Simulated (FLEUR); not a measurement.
# Collinear magnetic orders of FeAgO2 with FLEUR, part 2 of 3

Aim: find out whether FeAgO2 carries moments, and which collinear order costs least.

FLEUR MaX-R8.1; PBE with U = 4.5 eV on Fe d; all-electron FLAPW, Dirac cores, scalar-relativistic bands.

So far. Step 2 (Run 1 (ferro +)): After 26 cycles the largest moment stands at 4.27 μB.

### 3. Start 2: antiferro q=(1/2,1/2,1/2) +-

An opposed order shows whether neighbours prefer unlike signs.

The cell is doubled to 8 atoms to hold this order. The mesh is halved along the doubled vector, so that both cells sample the same points. The k list default-1 (kpts.xml, not shown) is a Γ-centred 5×10×10 mesh.

inp.xml reads:

```
<?xml version="1.0" encoding="UTF-8" standalone="no"?>
<fleurInput fleurInputVersion="0.39">
   <comment>
      FeAgO2
   </comment>
   <calculationSetup>
      <cutoffs Kmax="4.4" Gmax="13.2" GmaxXC="13.2" numbands="0"/>
      <scfLoop itmax="120" minDistance="0.0001" maxIterBroyd="15" imix="Anderson" alpha="0.05" precondParam="0.0" spinf="2.0" sdNocoIR="T"/>
      <coreElectrons ctail="T" frcor="F" kcrel="0" coretail_lmax="0"/>
      <xcFunctional name="pbe" relativisticCorrections="F"/>
      <magnetism jspins="2"/>
      <soc l_soc="F" theta="0.0" phi="0.0" spav="F"/>
      <expertModes spex="0" secvar="F"/>
      <geometryOptimization l_f="F" forcealpha="1.0" forcemix="BFGS" epsdisp="0.00001" epsforce="0.00001"/>
      <ldaU l_linMix="F" mixParam="0.05" spinf="1.0"/>
   </calculationSetup>
   <cell>
      <bzIntegration valenceElectrons="90.0" mode="hist" fermiSmearingEnergy="0.00183747">
         <kPointListSelection listName="default-1"/>
         <xi:include xmlns:xi="http://www.w3.org/2001/XInclude" href="kpts.xml"> </xi:include>
      </bzIntegration>
      <xi:include xmlns:xi="http://www.w3.org/2001/XInclude" href="sym.xml"> </xi:include>
      <bulkLattice scale="1.0">
         <bravaisMatrix>
            <row-1>    5.7430666652529618     3.3157610850095756    23.4200057710208789</row-1>
            <row-2>    0.0000000000188973     3.3157610850095756    23.4200057710208789</row-2>
            <row-3>    2.8715333326359298    -1.6578805427032091    23.4200057709830851</row-3>
         </bravaisMatrix>
      </bulkLattice>
   </cell>
   <atomSpecies>
      <species name="Iron (Fe) 4.001" element="Fe" atomicNumber="26">
         <mtSphere radius="2.4" gridPoints="793" logIncrement="0.015"/>
         <atomicCutoffs lmax="10" lnonsphr="8"/>
         <electronConfig flipSpins="F">
            <coreConfig>(1s1/2) (2s1/2) (2p1/2) (2p3/2)</coreConfig>
            <valenceConfig>(3s1/2) (3p1/2) (3p3/2) (4s1/2) (3d3/2) (3d5/2)</valenceConfig>
            <stateOccupation state="(3d3/2)" spinUp="2.0" spinDown="0.4"/>
            <stateOccupation state="(3d5/2)" spinUp="3.0" spinDown="0.6"/>
         </electronConfig>
         <energyParameters s="4" p="4" d="3" f="4"/>
         <ldaU l="2" U="4.5" J="0.0" l_amf="F"/>
         <lo type="SCLO" l="0" n="3" eDeriv="0"/>
         <lo type="SCLO" l="1" n="3" eDeriv="0"/>
      </species>
      <species name="Iron (Fe) -4.001" element="Fe" atomicNumber="26">
         <mtSphere radius="2.4" gridPoints="793" logIncrement="0.015"/>
         <atomicCutoffs lmax="10" lnonsphr="8"/>
         <electronConfig flipSpins="F">
            <coreConfig>(1s1/2) (2s1/2) (2p1/2) (2p3/2)</coreConfig>
            <valenceConfig>(3s1/2) (3p1/2) (3p3/2) (4s1/2) (3d3/2) (3d5/2)</valenceConfig>
            <stateOccupation state="(3d3/2)" spinUp="0.4" spinDown="2.0"/>
            <stateOccupation state="(3d5/2)" spinUp="0.6" spinDown="3.0"/>
         </electronConfig>
         <energyParameters s="4" p="4" d="3" f="4"/>
         <ldaU l="2" U="4.5" J="0.0" l_amf="F"/>
         <lo type="SCLO" l="0" n="3" eDeriv="0"/>
         <lo type="SCLO" l="1" n="3" eDeriv="0"/>
      </species>
      <species name="Silver (Ag)" element="Ag" atomicNumber="47">
         <mtSphere radius="2.45" gridPoints="811" logIncrement="0.016"/>
         <atomicCutoffs lmax="10" lnonsphr="8"/>
         <electronConfig flipSpins="F">
            <coreConfig>(1s1/2) (2s1/2) (2p1/2) (2p3/2) (3s1/2) (3p1/2) (3p3/2) (4s1/2) (3d3/2) (3d5/2)</coreConfig>
            <valenceConfig>(4p1/2) (4p3/2) (5s1/2) (4d3/2) (4d5/2)</valenceConfig>
            <stateOccupation state="(5s1/2)" spinUp="0.500000" spinDown="0.500000"/>
         </electronConfig>
         <energyParameters s="5" p="5" d="4" f="4"/>
         <lo type="SCLO" l="1" n="4" eDeriv="0"/>
      </species>
      <species name="Oxygen (O)" element="O" atomicNumber="8">
         <mtSphere radius="1.35" gridPoints="447" logIncrement="0.023"/>
         <atomicCutoffs lmax="6" lnonsphr="4"/>
         <electronConfig flipSpins="F">
            <coreConfig>(1s1/2)</coreConfig>
            <valenceConfig>(2s1/2) (2p1/2) (2p3/2)</valenceConfig>
            <stateOccupation state="(2p1/2)" spinUp="0.666667" spinDown="0.666667"/>
            <stateOccupation state="(2p3/2)" spinUp="1.333333" spinDown="1.333333"/>
         </electronConfig>
         <energyParameters s="2" p="2" d="3" f="4"/>
      </species>
   </atomSpecies>
   <atomGroups>
      <atomGroup species="Iron (Fe) 4.001">
         <relPos label="                   1">1.000/2.000 1.000/2.000 1.000/2.000</relPos>
         <force calculate="T" relaxXYZ="TTT"/>
      </atomGroup>
      <atomGroup species="Iron (Fe) -4.001">
         <relPos label="                   2">.0000000000 1.000/2.000 1.000/2.000</relPos>
         <force calculate="T" relaxXYZ="TTT"/>
      </atomGroup>
      <atomGroup species="Silver (Ag)">
         <relPos label="                   3">-1.000/4.000 .0000000000 .0000000000</relPos>
         <relPos label="                   4">1.000/4.000 .0000000000 .0000000000</relPos>
         <force calculate="T" relaxXYZ="TTT"/>
      </atomGroup>
      <atomGroup species="Oxygen (O)">
         <relPos label="                   5">-.3056000000 .1112000000 .1112000000</relPos>
         <relPos label="                   7">.3056000000 -.1112000000 -.1112000000</relPos>
         <force calculate="T" relaxXYZ="TTT"/>
      </atomGroup>
      <atomGroup species="Oxygen (O)">
         <relPos label="                   6">.1944000000 .1112000000 .1112000000</relPos>
         <relPos label="                   8">-.1944000000 -.1112000000 -.1112000000</relPos>
         <force calculate="T" relaxXYZ="TTT"/>
      </atomGroup>
   </atomGroups>
   <output dos="F" band="F" slice="F">
      <bandDOS minEnergy="-.5*Htr" maxEnergy="0.5*Htr" sigma="0.015" storeEVData="T"/>
      <plotting iplot="0" polar="F">
         <plot TwoD="T" vec1="  1.0  0.0  0.0" vec2="  0.0  1.0  0.0" vec3="  0.0  0.0  1.0" zero="  0.0  0.0  0.0" file="plot"/>
      </plotting>
      <moessbauerParams electricFieldGradient="F" isomerShift="F" coreHyperfine="F" valenceHyperfine="F"/>
   </output>
</fleurInput>
```

crystal.txt reads:

```
FeAgO2
&input film=F cartesian=F /
3.03909999999  1.75462520301  12.39333333341
0.00000000001  1.75462520301  12.39333333341
1.51955000000  -0.87731260161  12.39333333339
1.8897261246
1.0 1.0 1.0

8
26 0.75000000000  0.50000000000  0.50000000000 : 4.001
26 0.25000000000  0.50000000000  0.50000000000 : -4.001
47 0.00000000000  0.00000000000  0.00000000000
47 0.50000000000  0.00000000000  0.00000000000
8 0.94440000000  0.11120000000  0.11120000000
8 0.44440000000  0.11120000000  0.11120000000
8 0.55560000000  0.88880000000  0.88880000000
8 0.05560000000  0.88880000000  0.88880000000

&kpt div1=5 div2=10 div3=10 gamma=T /
```

Command:

```console
$ OMP_NUM_THREADS=1 inpgen -f crystal.txt > inpgen.log  # inp.xml is then edited as shown
$ OMP_NUM_THREADS=1 mpirun -n 4 fleur_MPI > fleur.log
```

Log:

```text
[banner, memory and clock lines left out]
Welcome to FLEUR        (www.flapw.de)
      MaX-Release 8.1          (www.max-centre.eu)

 ========== k-point set info ==========
 Selected k-point list: default-1
 k-point list type: mesh
 0 x 0 x 0
 Number of k points: 144

 [... set-up left out ...]
 no density matrix found ... skipping LDA+U
 Reset of history
 Iteration:     1   Distance:      30.31665409 me/bohr^3
 Iteration:     2   Distance:      24.18593032 me/bohr^3
 Iteration:     3   Distance:      20.19618436 me/bohr^3
 Iteration:     4   Distance:      15.30809516 me/bohr^3
 Iteration:     5   Distance:      11.31379327 me/bohr^3
 Iteration:     6   Distance:       8.08580658 me/bohr^3
 Iteration:     7   Distance:       5.25310486 me/bohr^3
 Iteration:     8   Distance:       2.12543155 me/bohr^3
[... lines left out ...]
 Iteration:    17   Distance:       0.05191809 me/bohr^3
 Iteration:    18   Distance:       0.03084137 me/bohr^3
 Iteration:    19   Distance:       0.00702534 me/bohr^3
 Iteration:    20   Distance:       0.00674343 me/bohr^3
 Iteration:    21   Distance:       0.00497060 me/bohr^3
 Iteration:    22   Distance:       0.00097730 me/bohr^3

--- out.xml (last complete iteration) ---
<iteration numberForCurrentRun="   22" overallNumber="   22">
         [... left out ...]
         <bandgap value="1.4265230953" units="eV"/>
         <sumValenceSingleParticleEnergies value="-51.7685019169" units="Htr"/>
         <FermiEnergy value="0.2516837198" units="Htr"/>
         [... left out ...]
         <magneticMomentsInMTSpheres units="muBohr">
            <globalMagMoment atomType="1" vec="0.00000   0.00000   4.26931"/>
            <globalMagMoment atomType="2" vec="0.00000   0.00000  -4.26931"/>
            <globalMagMoment atomType="3" vec="0.00000   0.00000   0.00000"/>
            <globalMagMoment atomType="4" vec="0.00000   0.00000  -0.23397"/>
            <globalMagMoment atomType="5" vec="0.00000   0.00000   0.23397"/>
         </magneticMomentsInMTSpheres>
         [... left out ...]
         <totalEnergy value="   -13481.0202993200" units="Htr">
            <sumOfEigenvalues value="    -7991.1501204681">
               <coreElectrons value="-7939.3816185512"/>
               <valenceElectrons value="-51.7685019169"/>
            </sumOfEigenvalues>
         [... left out ...]
            <freeEnergy value="-13481.0202993200"/>
            <extrapolationTo0K value="-13481.0202993200"/>
         </totalEnergy>
         [... left out ...]
         <ldaUDensityMatrixConvergence>
            <distance spin="1" distance="0.000067"/>
            <distance spin="2" distance="0.000055"/>
         </ldaUDensityMatrixConvergence>
         <densityConvergence units="me/bohr^3">
            <chargeDensity spin="1" distance="0.0007314058"/>
            <chargeDensity spin="2" distance="0.0006429291"/>
            <overallChargeDensity distance="0.0009772964"/>
            <spinDensity distance="0.0009703175"/>
         </densityConvergence>
      </iteration>
```

Wall time 32 min (4 MPI ranks of Arm Neoverse V2, shared host); peak memory 1.4 GiB.

The run was cut off at its time limit.

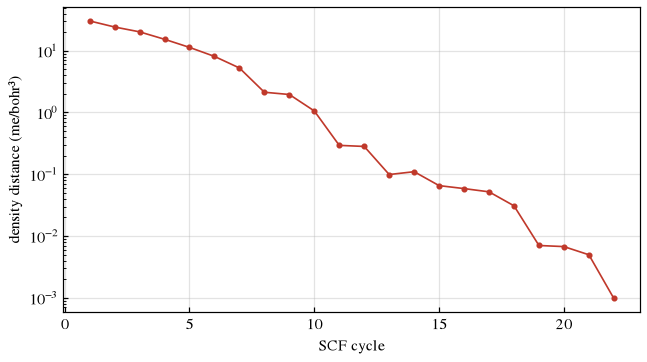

Distance of input and output densities by cycle.

After 22 cycles the density distance stands at 9.8e-4 me/bohr³, still falling.

### 4. Order 3, typed as antiferro q=(0,0,1/2) +-

Reversing part of the moments tests the sign of the couplings between them.

The cell is doubled to 8 atoms to hold this order. The mesh is halved along the doubled vector, so that both cells sample the same points. The k list default-1 (kpts.xml, not shown) is a Γ-centred 10×10×5 mesh.

inp.xml: that of step 3 with these lines changed.

```diff
@@ -24,5 +24,5 @@
          <bravaisMatrix>
-            <row-1>    5.7430666652529618     3.3157610850095756    23.4200057710208789</row-1>
-            <row-2>    0.0000000000188973     3.3157610850095756    23.4200057710208789</row-2>
-            <row-3>    2.8715333326359298    -1.6578805427032091    23.4200057709830851</row-3>
+            <row-1>    2.8715333326359298     1.6578805424953391    11.7100028855009892</row-1>
+            <row-2>   -2.8715333326359298     1.6578805424953391    11.7100028855009892</row-2>
+            <row-3>    0.0000000000000000    -6.6315221703593012    23.4200057710019784</row-3>
          </bravaisMatrix>
@@ -84,3 +84,3 @@
       <atomGroup species="Iron (Fe) 4.001">
-         <relPos label="                   1">1.000/2.000 1.000/2.000 1.000/2.000</relPos>
+         <relPos label="                   1">1.000/2.000 1.000/2.000 .0000000000</relPos>
          <force calculate="T" relaxXYZ="TTT"/>
@@ -88,3 +88,3 @@
       <atomGroup species="Iron (Fe) -4.001">
-         <relPos label="                   2">.0000000000 1.000/2.000 1.000/2.000</relPos>
+         <relPos label="                   2">1.000/2.000 1.000/2.000 1.000/2.000</relPos>
          <force calculate="T" relaxXYZ="TTT"/>
@@ -92,4 +92,4 @@
       <atomGroup species="Silver (Ag)">
-         <relPos label="                   3">-1.000/4.000 .0000000000 .0000000000</relPos>
-         <relPos label="                   4">1.000/4.000 .0000000000 .0000000000</relPos>
+         <relPos label="                   3">.0000000000 .0000000000 -1.000/4.000</relPos>
+         <relPos label="                   4">.0000000000 .0000000000 1.000/4.000</relPos>
          <force calculate="T" relaxXYZ="TTT"/>
@@ -97,4 +97,4 @@
       <atomGroup species="Oxygen (O)">
-         <relPos label="                   5">-.3056000000 .1112000000 .1112000000</relPos>
-         <relPos label="                   7">.3056000000 -.1112000000 -.1112000000</relPos>
+         <relPos label="                   5">.1112000000 .1112000000 -.1944000000</relPos>
+         <relPos label="                   7">-.1112000000 -.1112000000 .1944000000</relPos>
          <force calculate="T" relaxXYZ="TTT"/>
@@ -102,4 +102,4 @@
       <atomGroup species="Oxygen (O)">
-         <relPos label="                   6">.1944000000 .1112000000 .1112000000</relPos>
-         <relPos label="                   8">-.1944000000 -.1112000000 -.1112000000</relPos>
+         <relPos label="                   6">.1112000000 .1112000000 .3056000000</relPos>
+         <relPos label="                   8">-.1112000000 -.1112000000 -.3056000000</relPos>
          <force calculate="T" relaxXYZ="TTT"/>
```

crystal.txt reads:

```
FeAgO2
&input film=F cartesian=F /
1.51955000000  0.87731260150  6.19666666670
-1.51955000000  0.87731260150  6.19666666670
0.00000000000  -3.50925040620  12.39333333340
1.8897261246
1.0 1.0 1.0

8
26 0.50000000000  0.50000000000  0.25000000000 : 4.001
26 0.50000000000  0.50000000000  0.75000000000 : -4.001
47 0.00000000000  0.00000000000  0.00000000000
47 0.00000000000  0.00000000000  0.50000000000
8 0.11120000000  0.11120000000  0.05560000000
8 0.11120000000  0.11120000000  0.55560000000
8 0.88880000000  0.88880000000  0.44440000000
8 0.88880000000  0.88880000000  0.94440000000

&kpt div1=10 div2=10 div3=5 gamma=T /
```

Log:

```text
[banner, memory and clock lines left out]
Welcome to FLEUR        (www.flapw.de)
      MaX-Release 8.1          (www.max-centre.eu)

 ========== k-point set info ==========
 Selected k-point list: default-1
 k-point list type: mesh
 0 x 0 x 0
 Number of k points: 144

 [... set-up left out ...]
 no density matrix found ... skipping LDA+U
 Reset of history
 Iteration:     1   Distance:      29.04195040 me/bohr^3
 Iteration:     2   Distance:      24.10380575 me/bohr^3
 Iteration:     3   Distance:      20.08912039 me/bohr^3
[...]
[... left out ...]
            <freeEnergy value="-13481.0215357553"/>
            <extrapolationTo0K value="-13481.0215357553"/>
         </totalEnergy>
         [... left out ...]
         <ldaUDensityMatrixConvergence>
            <distance spin="1" distance="0.000002"/>
            <distance spin="2" distance="0.000002"/>
         </ldaUDensityMatrixConvergence>
         <densityConvergence units="me/bohr^3">
            <chargeDensity spin="1" distance="0.0000128230"/>
            <chargeDensity spin="2" distance="0.0000136532"/>
            <overallChargeDensity distance="0.0000222883"/>
            <spinDensity distance="0.0000143146"/>
         </densityConvergence>
      </iteration>
```

Wall time 25 min (4 MPI ranks); peak memory 0.92 GiB; 1.6 h of CPU time.

Spin moment in the muffin-tin sphere by atom:

```tsv
atom	spin moment in the muffin-tin sphere (μB)
Fe1	4.23
Fe2	-4.23
Ag3	0.00
Ag4	0.00
O5	0.07
O6	-0.07
O7	0.07
O8	-0.07
```

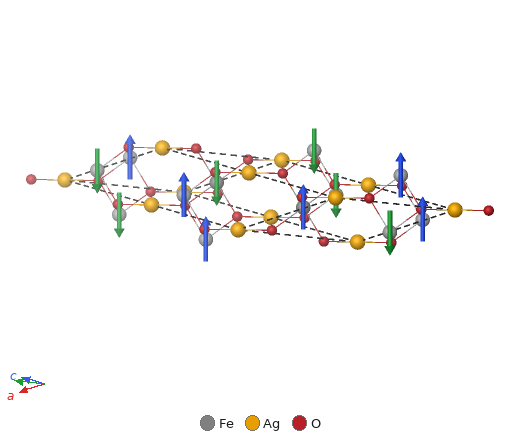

Spin moment in the muffin-tin sphere as arrows, the longest 4.23 μB. Up and down stand for the sign. Arrows give size and sign along the axis of quantisation, drawn up and down the page. The two directions have two colours. Some periodic images of atoms are drawn too.

This step gave:

```yaml
free_energy: -366837.2840 eV
program_s_band_gap_on_this_mesh_in_a_metal_only_a_level_spacing: 1.254 eV
net_moment: 0 μB
final_state: antiferromagnetic
```

It lies 23.2 meV a seeded atom under the first start, and its largest moment is 4.23 μB against 4.27 μB.

### 5. Run 4 (antiferro q=(0,1/2,1/2) +-)

Another pattern of signs weighs the neighbour shells otherwise.

This order needs a doubled cell of 8 atoms. The mesh is halved along the doubled vector, so that both cells sample the same points. The k list default-1 (kpts.xml, not shown) is a Γ-centred 10×5×10 mesh.

inp.xml: that of step 4 with these lines changed.

```diff
@@ -24,5 +24,5 @@
          <bravaisMatrix>
-            <row-1>    2.8715333326359298     1.6578805424953391    11.7100028855009892</row-1>
-            <row-2>   -2.8715333326359298     1.6578805424953391    11.7100028855009892</row-2>
-            <row-3>    0.0000000000000000    -6.6315221703593012    23.4200057710019784</row-3>
+            <row-1>    2.8715333326170325     1.6578805425142364    11.7100028855009892</row-1>
+            <row-2>   -5.7430666652529618     3.3157610850095756    23.4200057710208789</row-2>
+            <row-3>   -2.8715333326548271    -1.6578805426843117    23.4200057710019784</row-3>
          </bravaisMatrix>
@@ -84,3 +84,3 @@
       <atomGroup species="Iron (Fe) 4.001">
-         <relPos label="                   1">1.000/2.000 1.000/2.000 .0000000000</relPos>
+         <relPos label="                   1">1.000/2.000 .0000000000 1.000/2.000</relPos>
          <force calculate="T" relaxXYZ="TTT"/>
@@ -92,4 +92,7 @@
       <atomGroup species="Silver (Ag)">
-         <relPos label="                   3">.0000000000 .0000000000 -1.000/4.000</relPos>
-         <relPos label="                   4">.0000000000 .0000000000 1.000/4.000</relPos>
+         <relPos label="                   3">.0000000000 .0000000000 .0000000000</relPos>
+         <force calculate="T" relaxXYZ="TTT"/>
+      </atomGroup>
+      <atomGroup species="Silver (Ag)">
+         <relPos label="                   4">.0000000000 1.000/2.000 .0000000000</relPos>
          <force calculate="T" relaxXYZ="TTT"/>
@@ -97,4 +100,4 @@
       <atomGroup species="Oxygen (O)">
-         <relPos label="                   5">.1112000000 .1112000000 -.1944000000</relPos>
-         <relPos label="                   7">-.1112000000 -.1112000000 .1944000000</relPos>
+         <relPos label="                   5">.1112000000 .0000000000 .1112000000</relPos>
+         <relPos label="                   7">-.1112000000 .0000000000 -.1112000000</relPos>
          <force calculate="T" relaxXYZ="TTT"/>
@@ -102,4 +105,4 @@
       <atomGroup species="Oxygen (O)">
-         <relPos label="                   6">.1112000000 .1112000000 .3056000000</relPos>
-         <relPos label="                   8">-.1112000000 -.1112000000 -.3056000000</relPos>
+         <relPos label="                   6">.1112000000 1.000/2.000 .1112000000</relPos>
+         <relPos label="                   8">-.1112000000 1.000/2.000 -.1112000000</relPos>
          <force calculate="T" relaxXYZ="TTT"/>
```

crystal.txt reads:

```
FeAgO2
&input film=F cartesian=F /
1.51954999999  0.87731260151  6.19666666670
-3.03909999999  1.75462520301  12.39333333341
-1.51955000001  -0.87731260160  12.39333333340
1.8897261246
1.0 1.0 1.0

8
26 0.50000000000  0.00000000000  0.50000000000 : 4.001
26 0.50000000000  0.50000000000  0.50000000000 : -4.001
47 0.00000000000  0.00000000000  0.00000000000
47 0.00000000000  0.50000000000  0.00000000000
8 0.11120000000  0.00000000000  0.11120000000
8 0.11120000000  0.50000000000  0.11120000000
8 0.88880000000  0.00000000000  0.88880000000
8 0.88880000000  0.50000000000  0.88880000000

&kpt div1=10 div2=5 div3=10 gamma=T /
```

Log:

```text
[banner, memory and clock lines left out]
Welcome to FLEUR        (www.flapw.de)
      MaX-Release 8.1          (www.max-centre.eu)

 ========== k-point set info ==========
 Selected k-point list: default-1
 k-point list type: mesh
 10 x 5 x 10
 Number of k points: 252

 [... set-up left out ...]
 no density matrix found ... skipping LDA+U
 Reset of history
 Iteration:     1   Distance:      29.03830044 me/bohr^3
 Iteration:     2   Distance:      24.11028228 me/bohr^3
 Iteration:     3   Distance:      20.09256501 me/bohr^3
[...]
[... left out ...]
            <freeEnergy value="-13481.0216677440"/>
            <extrapolationTo0K value="-13481.0216677440"/>
         </totalEnergy>
         [... left out ...]
         <ldaUDensityMatrixConvergence>
            <distance spin="1" distance="0.006049"/>
            <distance spin="2" distance="0.006039"/>
         </ldaUDensityMatrixConvergence>
         <densityConvergence units="me/bohr^3">
            <chargeDensity spin="1" distance="0.0454548130"/>
            <chargeDensity spin="2" distance="0.0452136270"/>
            <overallChargeDensity distance="0.0532995592"/>
            <spinDensity distance="0.0733483548"/>
         </densityConvergence>
      </iteration>
```

Wall time 31 min (4 MPI ranks); peak memory 1.2 GiB.

The run was cut off at its time limit.

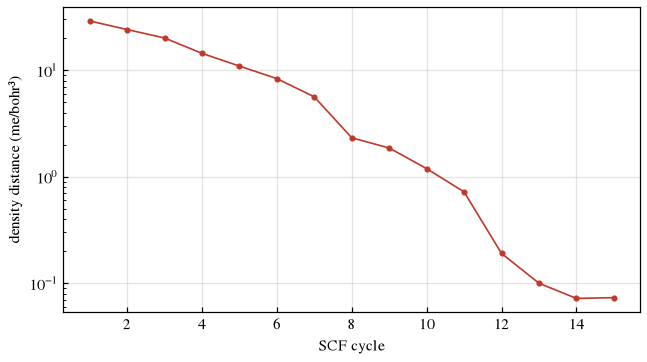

Distance of input and output densities by cycle.

After 15 cycles the density distance stands at 0.073 me/bohr³, above the threshold of 0.0001.

[end of part 2 of 3]

[Logs and program files are shortened in this print: banners, set-up blocks, solver, clock and traceback lines can be left out without a mark of their own.]

[Logs are printed without paths, hosts, clocks, repeated set-up lines and the standing remarks that a program may print on its own settings, such as how far it seeks lower states.]

[Hosts, paths, dates, database ids (printed as entryN), source tags and the programs' standing remarks are cut or masked in the printed files.]

[Where a cell is said to come from a database of computed structures, the database is the Materials Project.]
